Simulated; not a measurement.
# Structure of LiB

LiB (space group P6₃/mmc, No. 194), with a = 4.013 Å and c = 3.111 Å. Cell and atoms were relaxed with PBE.

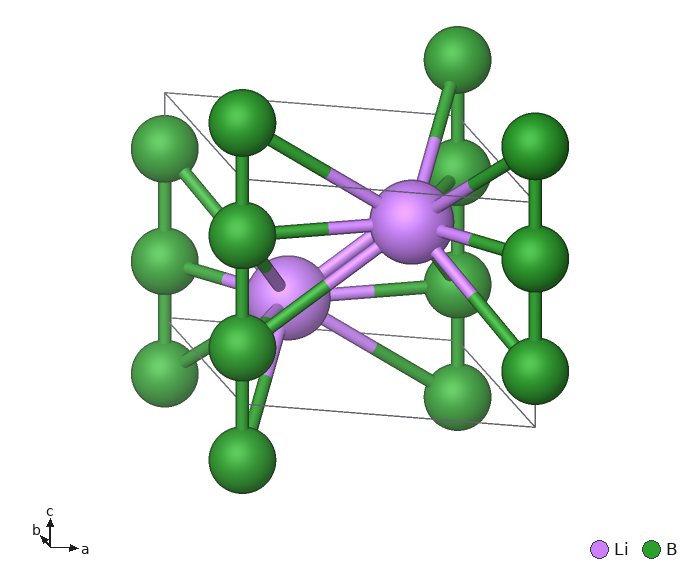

The frame is the conventional cell. Atoms beyond the cell are drawn where they complete the neighbours of those inside.

Each Li has nine B neighbours, three at 2.32 Å and six at 2.79 Å. Each B is bound to two B and nine Li. Taken together, the bonds run through the whole crystal in three dimensions.

The conventional cell holds 2 formula units in 43.4 Å³, which makes a density of 1.36 g/cm³. The run says nothing on whether this crystal structure is the stable one.

Measured cost: 5 s on 1 thread of Intel Xeon Platinum 8488C (Sapphire Rapids), shared host (cell relaxation, PBE, LiB, 4 atoms, k-mesh 11×11×12, cutoff 420 eV).
